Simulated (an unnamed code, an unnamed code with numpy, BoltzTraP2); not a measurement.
# How the level of theory moves the band edges of Al2O3 (Corundum), part 2 of 2

Aim: how much do the gap and the masses of Al2O3 (Corundum) depend on the level of theory, and what does each level cost?

unnamed code; DFT LDA, scalar-relativistic, plane waves, PAW (the session's first sound run).

So far, gap on the ground-state mesh (eV): step 2 (the cell as tabulated, LDA) 6.18; step 8 (self-consistent run, r2SCAN) 7.13; step 9 (curvature at the band edges, r2SCAN) 7.13; step 10 (self-consistent run, PBE) 6.24; step 11 (effective masses, PBE) 6.24.

## (12) Self-consistent run, PBEsol

This step: DFT PBEsol, scalar-relativistic, plane waves, PAW (unnamed code).

Input file input.yaml:

```yaml
crystal:
  lattice:
    - [2.3802500188, 1.3742379891, 4.331867]
    - [-2.3802500188, 1.3742379891, 4.331867]
    - [0.0, -2.7484759782, 4.331867]
  atoms:
    - { symbol: Al, position: [0.3520371643, 0.3520371643, 0.3520371643] }
    - { symbol: Al, position: [0.1479628357, 0.1479628357, 0.1479628357] }
    - { symbol: Al, position: [0.6479628357, 0.6479628357, 0.6479628357] }
    - { symbol: Al, position: [0.8520371643, 0.8520371643, 0.8520371643] }
    - { symbol: O, position: [0.5556425398, 0.9443574602, 0.25] }
    - { symbol: O, position: [0.25, 0.5556425398, 0.9443574602] }
    - { symbol: O, position: [0.9443574602, 0.25, 0.5556425398] }
    - { symbol: O, position: [0.4443574602, 0.0556425398, 0.75] }
    - { symbol: O, position: [0.75, 0.4443574602, 0.0556425398] }
    - { symbol: O, position: [0.0556425398, 0.75, 0.4443574602] }
kpoints:
  mp_grid: { grid: [6, 6, 6] }
hamiltonian:
  xc: pbesol
scf:
  occupations: { method: gaussian, width: 0.01 }
output:
  forces: true
  stress: true
  eigenvalues: true
  populations: true
  write_density: true
  write_potential: true
  elf: true
  volumetric_format: npy
```

Run with:

```sh
$ dft run input.yaml --threads 4 --pin off --max-ram 16384MiB --backend cpu --events-out ev --progress --plain --runs-dir out
```

Run time: 3.4 s. Hardware: 4 threads of Arm Neoverse N1, shared host; peak memory 0.42 GiB; 12 s of CPU time.

Numbers from this step:

* free energy: -5478.8447 eV
* pressure: 1.766 GPa
* energy per atom: -547.8845 eV
* gap on the ground-state mesh: 6.132 eV
* direct gap on the ground-state mesh: 6.132 eV

For the gap on the ground-state mesh, step 6 gave 6.50 eV; this run, with PBEsol, gives 6.13 eV.

## (13) Curvature at the band edges, PBEsol

Against step 11, at the same geometry, the functional changes.

input.yaml, the sections that differ from step 12:

```yaml
scf:
  occupations: { method: gaussian, width: 0.01 }
  n_extra_bands: 16
output:
  eigenvalues: true
  eigenstates:
    kpoints:
      - [0.0, 0.0, 0.0]
      - [0.003030628, -0.003030628, 0.0]
      - [0.001749734, 0.001749734, -0.003499468]
      - [0.005515504, 0.005515504, 0.005515504]
      - [0.003380227, -0.000905729, -0.002474498]
      - [0.000905729, -0.003380227, 0.002474498]
      - [0.006043028, 0.001757073, 0.003900051]
      - [-0.001757073, -0.006043028, -0.003900051]
      [... 151 more points cut here ...]
checkpoint:
  read: start.run
  write: ck
  compress: false
  write_wavefunctions: false
  write_every: 100000
# crystal, kpoints, hamiltonian: as in step 12
```

It took 11 s on 4 threads; peak memory 0.49 GiB; 43 s of CPU time.

This step gave:

```yaml
gap: 6.132 eV
least_direct_gap_at_the_extrema: 6.132 eV
```

Principal masses from central differences at 0.008 and 0.03 1/Å; none where several bands meet, where no mass tensor could be fitted or where the gap at the point is too small for a parabola. Band extrema:

```
      band  point  k1    k2    k3  valleys in the zone  degeneracy  E - E_VBM (eV)  direct gap there (eV)  m1 (m_e)  m2 (m_e)  m3 (m_e)  DOS mass of one valley (m_e)  conductivity mass (m_e)  non-parabolicity (1/eV)
conduction      Γ   0     0     0                    1           1           6.132                  6.132     0.374     0.374       0.4                         0.382                    0.382                        -
   valence      Γ   0     0     0                    1           1               0                  6.132         -         -         -                             -                        -                        -
   valence      F   0  -0.5  -0.5                    3           1          -0.241                  9.711      1.02      3.03        13                          3.42                     2.16                        -
```

The gap goes from 6.18 eV at the first level to 6.13 eV.

## (14) The levels side by side

This step: a comparison of the levels above (unnamed code with numpy post-processing).

Conductivity masses. Electrons: from the curvature at the edge. Holes: thermal values at 300 K, over all valleys and branches. CPU times add up the ground-state, band and mass runs of each level on shared hosts; where the first level's ground state is a relaxation, they do not compare like with like.

```
                        level  gap (eV)  VBM  CBM  electron conductivity mass (mₑ)  hole conductivity mass (mₑ)  CPU (s)
                     LDA, PAW     6.179    Γ    Γ                            0.391                         3.55      136
PBE, spin-orbit coupling, PAW     6.229    Γ    Γ                            0.385                         3.98     1718
                    BLYP, PAW     6.497    Γ    Γ                            0.402                         3.78      112
                  r2SCAN, PAW     7.133    Γ    Γ                            0.392                         3.66      213
                     PBE, PAW     6.236    Γ    Γ                            0.385                         3.67      112
                  PBEsol, PAW     6.132    Γ    Γ                            0.382                         3.59      111
```

## (15) Summary of results

```yaml
lda_paw: gap 6.18 eV, Γ to Γ, electron conductivity mass 0.391 mₑ
pbe_spin_orbit_coupling_paw: gap 6.23 eV, Γ to Γ, electron conductivity mass 0.385 mₑ
blyp_paw: gap 6.50 eV, Γ to Γ, electron conductivity mass 0.402 mₑ
r2scan_paw: gap 7.13 eV, Γ to Γ, electron conductivity mass 0.392 mₑ
pbe_paw: gap 6.24 eV, Γ to Γ, electron conductivity mass 0.385 mₑ
pbesol_paw: gap 6.13 eV, Γ to Γ, electron conductivity mass 0.382 mₑ
```

In words: The electron mass moves less than the gap (0.38 to 0.40 mₑ), so the choice among these levels matters little for it. At the common cell the levels leave pressures from -5.2 to 11.4 GPa; each relaxed on its own would give another gap. Spin–orbit coupling changes the gap by -0.01 eV. Every level here is semilocal, and such functionals tend to give gaps that are too small, so their spread is no measure of the error. All levels share one cell, so the differences come from the level of theory, with the cutoffs and files that go with it.

Comparison with the measured values:

| quantity | measured | LDA | PBE spin-orbit | BLYP | r2SCAN | PBE | PBEsol |
| --- | --- | --- | --- | --- | --- | --- | --- |
| band gap (least gap) (eV) | 8.7 | 6.18 (-2.52 eV) | 6.23 (-2.47 eV) | 6.50 (-2.20 eV) | 7.13 (-1.57 eV) | 6.24 (-2.46 eV) | 6.13 (-2.57 eV) |

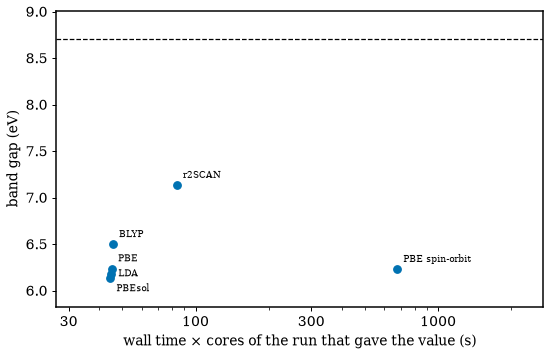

The band gap by level, against the cost of each run; the dashed line is the measured value.

Measured values from pmc:5906618 (2018).

**Verdict.** For the band gap, of the levels listed nearest comes r2SCAN (-1.57 eV, a clear miss) and farthest PBEsol (-2.57 eV, a clear miss). Local and semilocal functionals usually give gaps below the measured ones. An optical gap can lie under the band gap by the exciton's binding. Zero-point and thermal motion shift the measured gap.

[Launcher and loader lines and one remark on files are left out of these logs.]

[Logs are printed without paths, hosts, clocks, repeated set-up lines and the standing remarks that a program may print on its own settings, such as how far it seeks lower states.]

[Hosts, paths, dates, database ids (printed as entryN), source tags and the programs' standing remarks are cut or masked in the printed files.]
